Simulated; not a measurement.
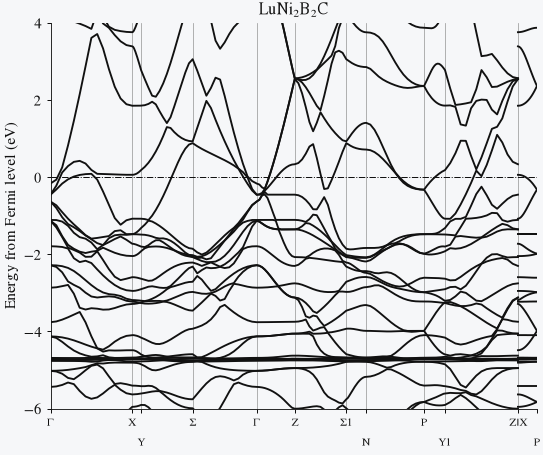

Band structure. Energies are counted from the Fermi level.

### What lattice type does the k path imply?

A body-centred tetragonal lattice: the path Γ–X–Y–Σ–Γ–Z–Σ1–N–P–Y1–Z|X–P runs through the special points of its Brillouin zone.

System: LuNi2B2C, space group I4/mmm (No. 139), 6 atoms in the primitive cell.

```cif
data_structure
_symmetry_space_group_name_H-M 'P 1'
_symmetry_Int_Tables_number 1
_cell_length_a 5.8149
_cell_length_b 5.8149
_cell_length_c 5.8149
_cell_angle_alpha 145.322
_cell_angle_beta 145.322
_cell_angle_gamma 49.856
_cell_volume 63.35
loop_
_atom_site_label
_atom_site_type_symbol
_atom_site_fract_x
_atom_site_fract_y
_atom_site_fract_z
_atom_site_occupancy
Lu1 Lu 0.00000 0.00000 0.00000 1
Ni1 Ni 0.25000 0.75000 0.50000 1
Ni2 Ni 0.75000 0.25000 0.50000 1
C1 C 0.50000 0.50000 0.00000 1
B1 B 0.64098 0.64098 0.00000 1
B2 B 0.35902 0.35902 0.00000 1
```

Level of theory: PBEsol, built-in PAW, collinear spin, ferromagnetic start that ends with little or no moment, no spin-orbit coupling, 11×11×11 k mesh, 420 eV cutoff, Fermi-Dirac smearing of 0.05 eV.

### Metal, semiconductor or insulator?

A metal: bands cross the Fermi level along this path.

### Which levels at Σ1 lie nearest to the Fermi level?

At Σ1 the nearest levels lie 1.86 eV below and 0.88 eV above the Fermi level.

Spin-orbit coupling is left out, which matters for Lu. The PAW data sets were made with another functional. Semilocal functionals put the filled 4f levels of Lu too high. The cell is at −5 GPa in this functional. The cell is a database's computed one. Bands are joined in order of energy, so crossings between the computed points show as kinks or gaps. In reduced coordinates of the cell that was run, X is (−0.5, 0.5, 0), Y is (−0.5, 0.5, −0.054), Σ is (−0.277, 0.277, −0.277), Z is (0.5, 0.5, −0.5), Σ1 is (0.277, 0.723, −0.723), N is (0, 0.5, −0.5), P is (−0.25, 0.75, −0.25) and Y1 is (0.054, 0.946, −0.5).

Cost: a run of the PBEsol band structure behind this (6 atoms in its input) took 82 s on one thread of Intel Xeon at 2.3 GHz, with a peak memory of 0.87 GiB. Launch command: `dft run input.yaml --threads 1 --pin off --max-ram 3584MiB --backend cpu --events-out ev --progress --plain --runs-dir out`. The host was shared with other jobs. The program was a development build.
